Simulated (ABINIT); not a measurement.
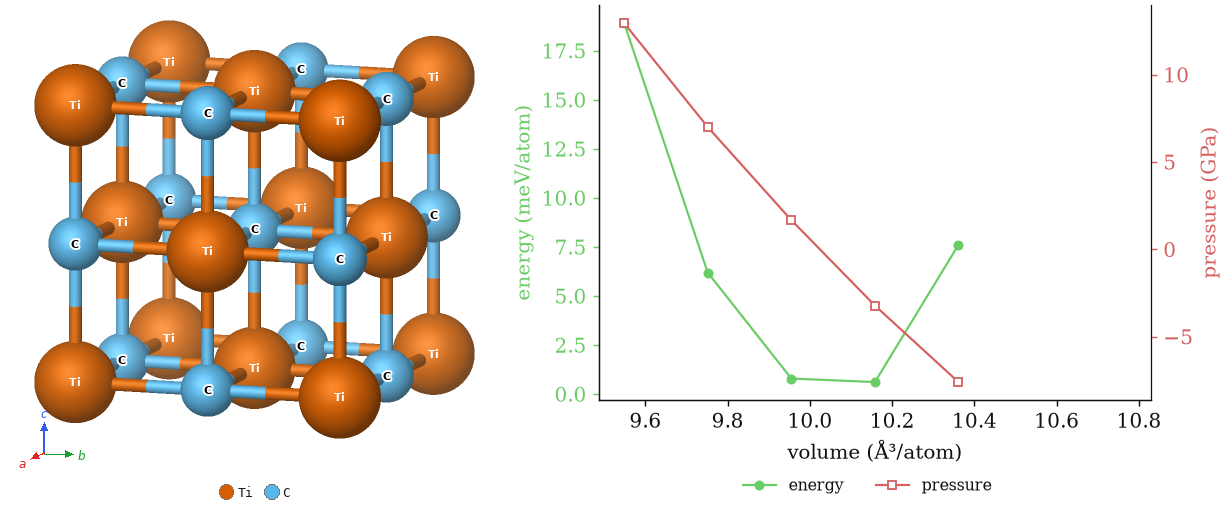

The plot gives the computed energy and pressure against volume for TiC, space group Fm-3m (No. 225). The conventional cell is drawn beside the plot.

Cell as given: a = 3.063 Å, b = 3.063 Å, c = 3.063 Å, α = 60.00°, β = 60.00°, γ = 60.00°; 2 atoms.

Method: plane-wave DFT, no spin polarisation; energies at scaled volumes of the given cell, shape and fractions fixed, counted from the fit's minimum, third-order Birch-Murnaghan fit (ABINIT 10.8.3). Level: HCTH407.

```csv
setting,value
k mesh,11×11×11
occupations,Fermi–Dirac
smearing width,0.05 eV
potentials,JTH PAW PBE v2.0
wave cutoff,517 eV
program settings,ecut fine grid 1034.03 eV
```

The points at volume 10.56 Å³/atom and 10.77 Å³/atom are left out of the plot. What values does the calculation give there?

```tsv
volume (Å³/atom)	energy (meV/atom)	pressure (GPa)
10.56	18.98	-11.50
10.77	35.48	-14.98
```

Limits of the calculation: pressures at fixed basis lie under the slope of the energies.

Timing: the HCTH407 equation of state behind this (2 atoms in its input) took 2 min on one thread of Arm Neoverse V1. Launch command: `abinit run.abi > log 2>&1`. The host was shared with other jobs, which can slow a run.
